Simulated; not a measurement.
# Fe_C (−1) in a 128-atom cell of C (Fd-3m)

Aim: the structure, spin and electronic states of Fe_C in C (Fd-3m) with charge −1. The model is a cell of 128 host atoms with 1 C taken out and 1 Fe put in.

Main program and level: unnamed code; plane-wave PAW DFT, PBEsol; relaxation and single points of a defect supercell at fixed charge in a uniform background.

## (1) Starting point

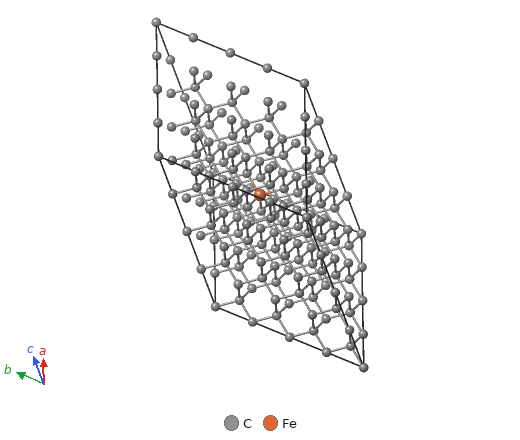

Start, viewed from a free direction; carbon grey, iron orange. Bonds to atoms that aren't drawn are left out. Some periodic images of atoms are drawn too.

The cell holds 128 atoms: 127 C and 1 Fe. Cell: a = 10.052 Å, b = 10.052 Å, c = 10.052 Å, α = 60.0°, β = 60.0°, γ = 60.0°. It derives from C (space group Fd-3m). Nearest the centre at fractional (0.500, 0.500, 0.500): Fe85 at 0.00 Å, C86 at 1.54 Å, C54 at 1.54 Å, C78 at 1.54 Å, C84 at 1.54 Å, C53 at 2.51 Å, C55 at 2.51 Å, C83 at 2.51 Å. The cell carries charge −1.

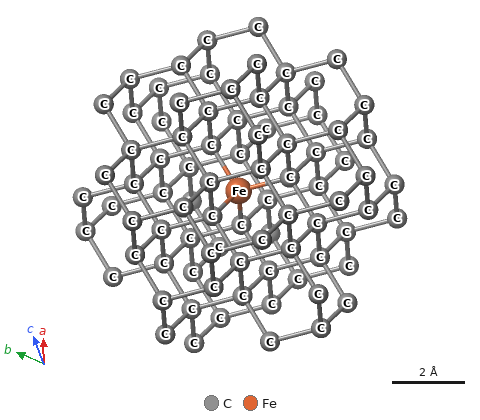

The atoms within 5 Å of the centre.

Screening for the image-charge correction: ε∞ = 5.87, ε0 = 5.87, from a response run on this crystal (DFPT, PBEsol) at that run's own cell.

The cell's shortest repeat is 10.1 Å.

Spin is on, and the cell's moment is fixed at 1 μB.

## (2) Relaxation, PBEsol

Random displacements of about 0.05 Å break the site symmetry at the start, so that the relaxation can reach a distorted minimum if there is one. Forces are taken at one point at (¼, ¼, ¼). The cell holds 1 electron more than the neutral one, with a uniform background that keeps it neutral on the whole. The electron count is odd, so at least one spin is unpaired; this run locks the moment at 1 μB.

qm1_M1.relax/input.yaml reads:

```yaml
crystal:
  lattice:
    - [0.0, 1.77688093, 1.77688093]
    - [1.77688093, 0.0, 1.77688093]
    - [1.77688093, 1.77688093, 0.0]
  atoms:
    - { symbol: C, position: [0.0, 0.0, 0.0] }
    - { symbol: C, position: [0.25, 0.25, 0.25] }
  supercell: [4, 4, 4]
  defects: [{ substitution: { at: 84, symbol: Fe } }]
total_charge: -1
basis:
  ecutwfc: 420
  xc_grid: 2
hamiltonian:
  xc: pbesol
  pseudopotentials: { kind: paw, paw: { folder: soft_1 }, xc_functional: pbe }
kpoints:
  mp_grid: { grid: [1, 1, 1], shift: [0.25, 0.25, 0.25] }
magnetization:
  spin_polarized: true
  initial_magnetization: 1
  spin_locking: { lock_magnetization: hard }
scf:
  occupations: { method: fixed }
  max_iter: 80
output:
  forces: true
  charged_corrections: { epsilon: 5.87, static_epsilon: 5.87 }
relax:
  f_tol: 0.02
  max_steps: 80
  random_displacement: { amplitude: 0.05, seed: 3871 }
checkpoint:
  write: "../qm1_M1.relax.run"
  compress: false
  write_wavefunctions: true
  write_every: 100000
```

On the command line:

```bash
$ dft run input.yaml --threads 4 --pin off --max-ram 7536MiB --backend cpu --events-out ev --progress --plain --runs-dir out
```

Numbers of over 12 decimals in the logs are rounded to 6 here.

Output:

```text
[... repeated set-up lines and file paths are left out, and long positions are rounded to six places ...]
Engine: dft, x86_64-unknown-linux-gnu
Pseudopotentials: kind: paw
Pseudopotential: C, paw, valence charge 4, recommended cutoff 420 eV (normal), soft_1/C.paw
Pseudopotential: Fe, paw, valence charge 16, recommended cutoff 420 eV (normal), soft_1/Fe.paw
Functional definition: PBEsol
  exchange = pbesol_x
  correlation = pbesol_c
Crystal: 128 atoms, lattice volume = 718.100 Å³
Basis set: ecut = 420 eV, 14163 PW (Γ), exchange–correlation on 144×144×144 points (8 copies of the dense FFT grid, shifted against one another)
Bands: 391, of which v1, the nominal top of the filled ones, is band 263 counted from 1 (262 counted from 0)
Symmetry: 1 space group operations
k-points: 1
Non-local potential: C, projectors of the file, l = 0: 2, l = 1: 2, l = 2: 1
Non-local potential: Fe, projectors of the file, l = 0: 3, l = 1: 2, l = 2: 3, l = 3: 1
PAW form: soft (Blöchl's): semilocal exchange-correlation on the pseudo side does not see the compensation charge
PAW frozen core: C, regenerated for the run's functional, and the local potential with it (the file was generated under x = pbe(κ = 0.804, μ = 0.219515), c = pbe(β = 0.066725))
PAW frozen core: Fe, regenerated for the run's functional, and the local potential with it (the file was generated under x = pbe(κ = 0.804, μ = 0.219515), c = pbe(β = 0.066725))
PAW one-centre angular grid: C, 110 points (default); XC on 64 Gauss nodes
PAW one-centre angular grid: Fe, 590 points (default); XC on 64 Gauss nodes
Initial density: superposition of atomic densities (chi_scale 0.1, normalization cell, long waves kept (reshape's long-wave potential 0.36 eV rms))
Starting moments: Σ|m| = 1 μB on 128 of 128 sites
Initial wavefunctions: pseudopotential atomic-orbital guess
Functional: x = pbesol(κ = 0.804, μ = 0.123457), c = pbesol(β = 0.046)
SCF iter   1: F=—  HF=-35794.403749 eV  |F-HF|=—  |Δ(HF+E_count)|=         —  Δρ=8.72e-2 (↑8.72e-2 ↓8.43e-2)  dr2=2.51e2  dr2_m=6.64e-2  M=1.000 μB ∫|m|=1.001 μB  β_m=0.30  ethr=3.10e-3  ⟨swp⟩=5.0  Hψ=2628  notcnv=0  defer=252
preconditioner: auto → Resta (q_TF=auto, 2.590 Å⁻¹)  ε∞=4.4  [insulator: Δε(μ)=0.252 eV  Ē_g=17.105 eV  n_scr=180 (ndim 8)  ℏωp=31.5 eV  f_vac=0.000  ε∞_Penn≈4.4]
spin=Collinear: Resta preconditioning applied to the charge; magnetization (m = ρ↑ − ρ↓) channel mixes plain (no charge-response kernel on spin).
SCF iter   2: F=—  HF=-35762.269782 eV  |F-HF|=—  |Δ(HF+E_count)|=    3.21e1  Δρ=5.85e-2 (↑5.61e-2 ↓5.85e-2)  dr2=6.52e1  dr2_m=1.20e-1  M=1.000 μB ∫|m|=1.007 μB  β_m=0.35  ethr=3.10e-3  ⟨swp⟩=4.0  Hψ=1394  notcnv=0  defer=252
SCF iter   3: F=—  HF=-35748.972357 eV  |F-HF|=—  |Δ(HF+E_count)|=    1.33e1  Δρ=3.80e-2 (↑3.80e-2 ↓3.65e-2)  dr2=3.42e1  dr2_m=6.39e-2  M=1.000 μB ∫|m|=1.016 μB  β_m=0.50  ethr=3.10e-3  ⟨swp⟩=3.0  Hψ=1335  notcnv=0  defer=252
SCF iter   4: F=—  HF=-35737.937661 eV  |F-HF|=—  |Δ(HF+E_count)|=    1.10e1  Δρ=8.05e-3 (↑8.05e-3 ↓7.84e-3)  dr2=1.30e0  dr2_m=3.47e-3  M=1.000 μB ∫|m|=1.061 μB  β_m=0.49  ethr=3.10e-3  ⟨swp⟩=3.0  Hψ=1332  notcnv=0  defer=247
SCF iter   5: F=—  HF=-35737.857509 eV  |F-HF|=—  |Δ(HF+E_count)|=   8.02e-2  Δρ=3.21e-3 (↑3.21e-3 ↓2.96e-3)  dr2=1.44e-1  dr2_m=1.50e-3  M=1.000 μB ∫|m|=1.075 μB  β_m=0.75  ethr=2.47e-4  ⟨swp⟩=2.0  Hψ=1091  notcnv=0  defer=252
SCF iter   6: F=—  HF=-35737.931087 eV  |F-HF|=—  |Δ(HF+E_count)|=   7.36e-2  Δρ=3.92e-4 (↑3.56e-4 ↓3.92e-4)  dr2=3.19e-3  dr2_m=2.45e-5  M=1.000 μB ∫|m|=1.073 μB  β_m=0.72  ethr=2.74e-5  ⟨swp⟩=3.0  Hψ=1072  notcnv=0  defer=253
SCF iter   7: F=—  HF=-35737.931117 eV  |F-HF|=—  |Δ(HF+E_count)|=   3.03e-5  Δρ=2.92e-4 (↑2.92e-4 ↓2.69e-4)  dr2=1.67e-3  dr2_m=9.39e-6  M=1.000 μB ∫|m|=1.073 μB  β_m=0.86  ethr=6.08e-7  ⟨swp⟩=3.0  Hψ=1218  notcnv=0  defer=253
SCF iter   8: F=—  HF=-35737.931298 eV  |F-HF|=—  |Δ(HF+E_count)|=   1.81e-4  Δρ=1.65e-4 (↑1.65e-4 ↓1.62e-4)  dr2=6.56e-4  dr2_m=3.62e-7  M=1.000 μB ∫|m|=1.073 μB  β_m=0.77  ethr=3.18e-7  ⟨swp⟩=1.5  Hψ=687  notcnv=0  defer=253
SCF iter   9: F=—  HF=-35737.931227 eV  |F-HF|=—  |Δ(HF+E_count)|=   7.08e-5  Δρ=1.16e-5 (↑1.16e-5 ↓1.14e-5)  dr2=1.93e-6  dr2_m=1.16e-7  M=1.000 μB ∫|m|=1.073 μB  β_m=0.72  ethr=1.90e-9  ⟨swp⟩=3.0  Hψ=2483  notcnv=0
SCF iter  10: F=-35737.931227 eV  HF=-35737.931227 eV  |F-HF|=1.07e-7  |Δ(HF+E_count)|=   1.22e-7  Δρ=4.90e-6 (↑4.90e-6 ↓3.59e-6)  dr2=3.59e-7  dr2_m=1.32e-8  M=1.000 μB ∫|m|=1.073 μB  ethr=3.67e-10  ⟨swp⟩=3.0  Hψ=1840  notcnv=0
SCF 1 converged in 10 iterations: F = -35737.931227 eV  dr2 = 3.59e-7
  greatest PAW one-centre occupation: 1.004 electrons in one spin orbital (limit 2), on the Fe atom at site 84 (counted from 0), in its partial waves of l = 1
relax step   1: F+E_penalty+E_count = -35737.93122717 eV  Δ(F+E_penalty+E_count) = +0.000e0 eV  max|allowed force component| = 9.682e0 eV/Å  Δτ_max = 0.0000 Å  (10 SCF iters, dr2 threshold 1.00e-5 eV, accepted)
[... the SCF cycles and remarks between the steps are left out from here to the last step ...]
relax step   2: F+E_penalty+E_count = -35746.50910518 eV  Δ(F+E_penalty+E_count) = -8.578e0 eV  max|allowed force component| = 5.594e0 eV/Å  Δτ_max = 0.1063 Å  (7 SCF iters, dr2 threshold 1.00e-4 eV, accepted)
relax step   3: F+E_penalty+E_count = -35749.03316609 eV  Δ(F+E_penalty+E_count) = -2.524e0 eV  max|allowed force component| = 1.423e0 eV/Å  Δτ_max = 0.2000 Å  (7 SCF iters, dr2 threshold 1.00e-4 eV, accepted)
relax step   4: F+E_penalty+E_count = -35749.03955908 eV  Δ(F+E_penalty+E_count) = -6.393e-3 eV  max|allowed force component| = 1.275e0 eV/Å  Δτ_max = 0.1238 Å  (8 SCF iters, dr2 threshold 1.00e-4 eV, accepted)
relax step   5: F+E_penalty+E_count = -35749.12500959 eV  Δ(F+E_penalty+E_count) = -8.545e-2 eV  max|allowed force component| = 5.588e-1 eV/Å  Δτ_max = 0.0872 Å  (7 SCF iters, dr2 threshold 1.00e-4 eV, accepted)
relax step   6: F+E_penalty+E_count = -35749.16516930 eV  Δ(F+E_penalty+E_count) = -4.016e-2 eV  max|allowed force component| = 7.742e-2 eV/Å  Δτ_max = 0.0258 Å  (5 SCF iters, dr2 threshold 6.00e-5 eV, accepted)
relax step   7: F+E_penalty+E_count = -35749.16635685 eV  Δ(F+E_penalty+E_count) = -1.188e-3 eV  max|allowed force component| = 7.203e-2 eV/Å  Δτ_max = 0.0041 Å  (7 SCF iters, accepted)
relax step   8: F+E_penalty+E_count = -35749.15529800 eV  Δ(F+E_penalty+E_count) = +1.106e-2 eV  max|allowed force component| = 2.887e-1 eV/Å  Δτ_max = 0.0340 Å  (9 SCF iters, rejected (line search))
relax step   9: F+E_penalty+E_count = -35749.16695996 eV  Δ(F+E_penalty+E_count) = -6.031e-4 eV  max|allowed force component| = 2.622e-2 eV/Å  Δτ_max = 0.0086 Å  (9 SCF iters, accepted)
relax step  10: F+E_penalty+E_count = -35749.16703595 eV  Δ(F+E_penalty+E_count) = -7.598e-5 eV  max|allowed force component| = 2.896e-2 eV/Å  Δτ_max = 0.0019 Å  (7 SCF iters, accepted)
SCF iter   1: F=—  HF=-35749.167777 eV  |F-HF|=—  |Δ(HF+E_count)|=         —  Δρ=5.56e-5 (↑5.56e-5 ↓4.34e-5)  dr2=2.91e-5  dr2_m=4.47e-6  M=1.000 μB ∫|m|=1.117 μB  β_m=0.30  ethr=8.24e-8  ⟨swp⟩=5.0  Hψ=1465  notcnv=0  defer=243
SCF iter   2: F=—  HF=-35749.167069 eV  |F-HF|=—  |Δ(HF+E_count)|=   7.08e-4  Δρ=3.91e-5 (↑3.91e-5 ↓2.95e-5)  dr2=1.12e-5  dr2_m=2.33e-6  M=1.000 μB ∫|m|=1.117 μB  β_m=0.54  ethr=5.55e-9  ⟨swp⟩=2.0  Hψ=821  notcnv=0  defer=240
SCF iter   3: F=—  HF=-35749.167072 eV  |F-HF|=—  |Δ(HF+E_count)|=   2.74e-6  Δρ=3.88e-5 (↑3.65e-5 ↓3.88e-5)  dr2=3.81e-5  dr2_m=2.63e-7  M=1.000 μB ∫|m|=1.117 μB  β_m=0.39  ethr=2.14e-9  ⟨swp⟩=3.0  Hψ=1080  notcnv=0  defer=240  recentre
SCF iter   4: F=—  HF=-35749.167068 eV  |F-HF|=—  |Δ(HF+E_count)|=   3.86e-6  Δρ=6.78e-6 (↑6.78e-6 ↓4.62e-6)  dr2=4.25e-7  dr2_m=7.60e-8  M=1.000 μB ∫|m|=1.117 μB  β_m=0.50  ethr=2.14e-9  ⟨swp⟩=3.0  Hψ=1075  notcnv=0  defer=240
iter 5 did not close the SCF: its close was put off for a magnetic moment that had not settled (scf_convergence_deferred on its scf_iter line)
SCF iter   5: F=-35749.167068 eV  HF=-35749.167068 eV  |F-HF|=5.86e-9  |Δ(HF+E_count)|=   2.09e-8  Δρ=1.49e-6 (↑1.49e-6 ↓1.04e-6)  dr2=2.25e-8  dr2_m=3.97e-9  M=1.000 μB ∫|m|=1.117 μB  β_m=0.66  ethr=1.90e-11  ⟨swp⟩=2.5  Hψ=1882  notcnv=0
SCF iter   6: F=-35749.167068 eV  HF=-35749.167068 eV  |F-HF|=5.02e-10  |Δ(HF+E_count)|=   2.15e-9  Δρ=4.19e-7 (↑4.19e-7 ↓3.49e-7)  dr2=2.10e-9  dr2_m=3.29e-10  M=1.000 μB ∫|m|=1.117 μB  ethr=4.28e-12  ⟨swp⟩=1.0  Hψ=1858  notcnv=0
SCF 11 converged in 6 iterations: F = -35749.167068 eV  dr2 = 2.10e-9
relax step  11: F+E_penalty+E_count = -35749.16706820 eV  Δ(F+E_penalty+E_count) = -3.225e-5 eV  max|allowed force component| = 6.266e-3 eV/Å  Δτ_max = 0.0008 Å  (6 SCF iters, accepted)
NSCF: frozen V_eff on 1 k-points
the band table was solved once a step of the walk had ended and its energy, with any forces and stress, was formed, with the checks that follow a solve (3593 applications of the Hamiltonian). They found nothing against the state; [...]
SCF converged after 6 iterations
Stability checked in part: among states of this total moment the steps that led to this state did not find it unstable. No probe was made; neither looks for a lower state of another moment (fixed_total_moment; see scf.lower_state_search)
Magnetization: 1.0000 μB (263.0000 up, 262.0000 down)
Absolute magnetization: 1.1186 μB (∫|ρ↑−ρ↓|, with the PAW one-centre terms)
Spin contamination: 0.0031 ħ² per cell (⟨S²⟩ above its minimum at these occupations)
Per-site moments (μB) at R_I (Å): [(8.394523845842935e-5, 0.634568), (0.000193532, 0.634408), (0.000186921, 0.634393), [... 125 left out ...]
Free energy (F): -35749.167068 eV
Harris-Foulkes:  -35749.167068 eV  (|F-HF|=5.02e-10)
Internal energy: -35749.167068 eV  (E = F + TS)
E sigma→0 (E₀):  -35749.167068 eV
Fermi energy:    16.938100 (↑ 16.938100, ↓ 15.288586) eV
--- Per-component energies (eV) ---
  E_band       = 2113.087327
  E_kinetic    = 11845.138829
  E_local      = -10305.816830  (includes V_loc(G=0)·N_el)
  E_nonlocal   = 3224.922080
  E_hartree    = 3163.104692
  E_xc         = -6161.042550
  E_vxc        = -7640.204293  (∫ρ·V_xc dr)
  E_paw        = -13565.915959  (= ΣΔE_a)
  E_vpaw       = -1337.164242  (= ΣTr[D̂ρ^β])
  E_aug_tail   = 0.001545  (compensation charges beyond the density's cutoff)
  E_ewald      = -23952.417839
  E_core_change = 2.858964  (= ΣΔE_core)
  E_smearing   = -0.000000  (= −TS)
  E_closure    = -0.000000  (closes the sum)
  E_deformation_potential = -22.089130  (in the stress; not in F)
  Σ components = -35749.167068   (vs F -35749.167068, Δ=0.00e0)
--- Forces (eV/Å), atoms counted from 1 ---
  atom   1  C      0.00022485     0.00035971     0.00020929
  atom   2  C      0.00020812     0.00024258     0.00016387
  [... 50 atoms left out ...]
  atom  53  C      0.00100212     0.00003206     0.00012593
  atom  54  C     -0.00134433    -0.00255149     0.00135360
  atom  55  C      0.00035173     0.00154398     0.00031282
  [... 5 atoms left out ...]
  atom  61  C     -0.00035580     0.00003397    -0.00040189
  [... 16 atoms left out ...]
  atom  78  C      0.00136400     0.00397569     0.00409416
  atom  79  C     -0.00014673     0.00053480    -0.00081452
  [... 4 atoms left out ...]
  atom  84  C      0.00076481    -0.00115259     0.00060701
  atom  85  Fe     0.00379612    -0.00211169    -0.00626582
  atom  86  C     -0.00456182     0.00138733    -0.00047029
  atom  87  C      0.00117988    -0.00016465     0.00144130
  [... 41 atoms left out ...]
  max |Σ_I F_I| component: 1.42e-5 eV/Å
--- Charged-cell corrections in eV (Makov–Payne, q = -1.000 e, ε = 5.870) ---
  F (periodic)     = -35749.167068  (uncorrected; the corrections below are reported, never added to it)
  E_corr1          = +0.395605  (monopole, q²α_M/2εL)
  F Makov-Payne    = -35748.771463  (F + E_corr1; no measured alignment; for a localised charge, not one spread in a band: unchecked)
  no potential alignment in this run, which stands beside a crystal: run the host's input off dft write-host-input, and read the two finished runs by dft place-levels (neither reads a slab, a wire or a sheet, whose cell leaves a vacuum)
--- Band table (eV) ---
  k-point 0 ↑: bands = ["-70.4046", "-36.8419", "-36.7493", "-36.7481", [... 383 left out ...] "24.4939", "24.6424", "24.6424", "24.6622"]
  k-point 0 ↓: bands = ["-69.9106", "-36.3986", "-36.3976", "-36.0934", [... 383 left out ...] "24.5211", "24.6466", "24.6466", "24.6648"]
--- Relaxed structure (11 steps of the walk, 10 accepted, 0 SCFs on fresh bases) ---
  F+E_penalty+E_count = -35749.16706820 eV   max|allowed force component| = 6.266e-3 eV/Å
  atoms:
    - { symbol: C, position: [0.000109, -0.000534, 1.7110677622449313e-5] }
    - { symbol: C, position: [0.062687, 0.062041, 0.062593] }
    [... 50 atoms left out ...]
    - { symbol: C, position: [0.246410, 0.499924, 0.500481] }
    - { symbol: C, position: [0.293133, 0.567022, 0.567591] }
    - { symbol: C, position: [0.247552, 0.499728, 0.751449] }
    [... 5 atoms left out ...]
    - { symbol: C, position: [0.247553, 0.750893, 0.500285] }
    [... 16 atoms left out ...]
    - { symbol: C, position: [0.567669, 0.292428, 0.567573] }
    - { symbol: C, position: [0.500369, 0.246908, 0.751439] }
    [... 4 atoms left out ...]
    - { symbol: C, position: [0.567691, 0.567023, 0.292970] }
    - { symbol: Fe, position: [0.504197, 0.503461, 0.503994] }
    - { symbol: C, position: [0.574429, 0.573845, 0.574384] }
    - { symbol: C, position: [0.501527, 0.500895, 0.753462] }
    [... 41 atoms left out ...]
```

Elapsed: 6.7 min, on 4 threads of Intel Xeon Platinum 8259CL at 2.50GHz (Skylake/Cascade Lake), shared host; peak memory 3.4 GiB.

The steps of the relaxation:

| step | energy less that of the first step (eV) | largest force component (eV/Å) |
| --- | --- | --- |
| 1 | 0.0000 | 9.6818 |
| 2 | -8.5779 | 5.5943 |
| 3 | -11.1019 | 1.4230 |
| 4 | -11.1083 | 1.2748 |
| 5 | -11.1938 | 0.5588 |
| 6 | -11.2339 | 0.0774 |
| 7 | -11.2351 | 0.0720 |
| 8 | -11.2241 | 0.2887 |
| 9 | -11.2357 | 0.0262 |
| 10 | -11.2358 | 0.0290 |
| 11 | -11.2358 | 0.0063 |

Relaxation step 8 was tried and not accepted.

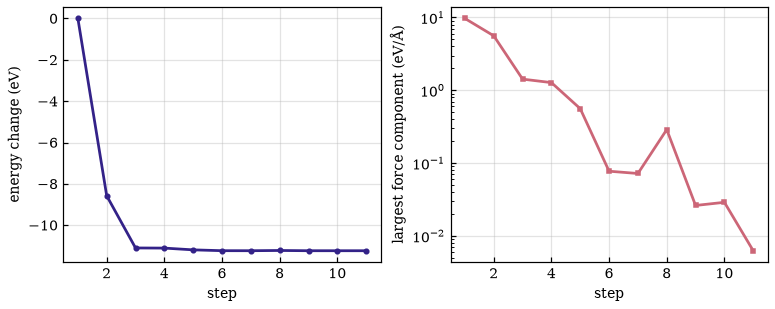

Energy and largest force along the relaxation.

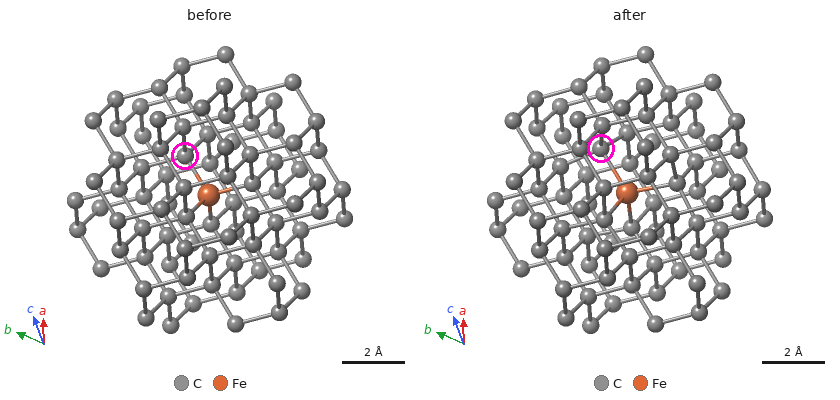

Before and after: the atoms that start within 5 Å of the centre. C86, which moves most, is ringed if it is among them.

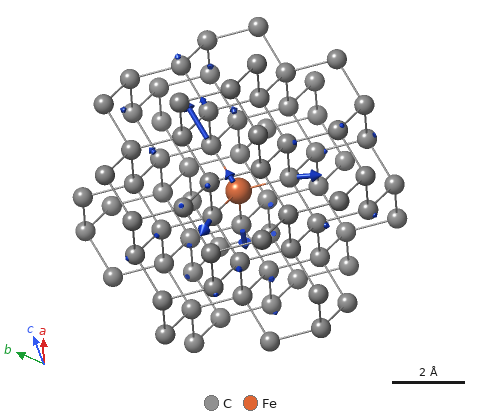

Displacements in the relaxation from the typed sites near the centre, exaggerated, the mean shift taken out; the longest in the cell stands for 0.29 Å.

The atoms that moved most (Å, from the sites as typed, ahead of the random displacement, the mean shift of all atoms taken out):

| atom | dx | dy | dz | length |
| --- | --- | --- | --- | --- |
| C86 | 0.167 | 0.167 | 0.167 | 0.289 |
| C84 | -0.105 | -0.105 | 0.070 | 0.164 |
| C78 | -0.105 | 0.070 | -0.105 | 0.164 |
| C54 | 0.070 | -0.104 | -0.104 | 0.163 |
| Fe85 | 0.055 | 0.056 | 0.056 | 0.096 |
| C93 | 0.033 | 0.018 | 0.033 | 0.050 |
| C87 | 0.033 | 0.033 | 0.018 | 0.050 |
| C117 | 0.019 | 0.033 | 0.033 | 0.050 |

The largest force component ends at 0.0063 eV/Å, within the tolerance of 0.02 eV/Å. The energy fell by 11.24 eV, counted from the randomly displaced start.

Neighbours of Fe85 at the end:

| atom | distance (Å) |
| --- | --- |
| C86 | 1.732 |
| C84 | 1.736 |
| C78 | 1.736 |
| C54 | 1.736 |
| C117 | 2.481 |
| C93 | 2.481 |
| C87 | 2.482 |
| C115 | 2.535 |
| C109 | 2.535 |
| C91 | 2.535 |
| C79 | 2.535 |
| C61 | 2.536 |
| C55 | 2.536 |

(Part 1 of 2 ends here.)

[Logs are printed without paths, hosts, clocks, repeated set-up lines and the standing remarks that a program may print on its own settings, such as how far it seeks lower states.]

[Hosts, paths, dates, database ids (printed as entryN), source tags and the programs' standing remarks are cut or masked in the printed files.]

[A defect's name tells the site on which it was built; relaxed atoms can leave that site.]

[For some hosts the program warned that the k-mesh of the response run may be too coarse for force constants and the static dielectric constant; such warnings are not shown here.]
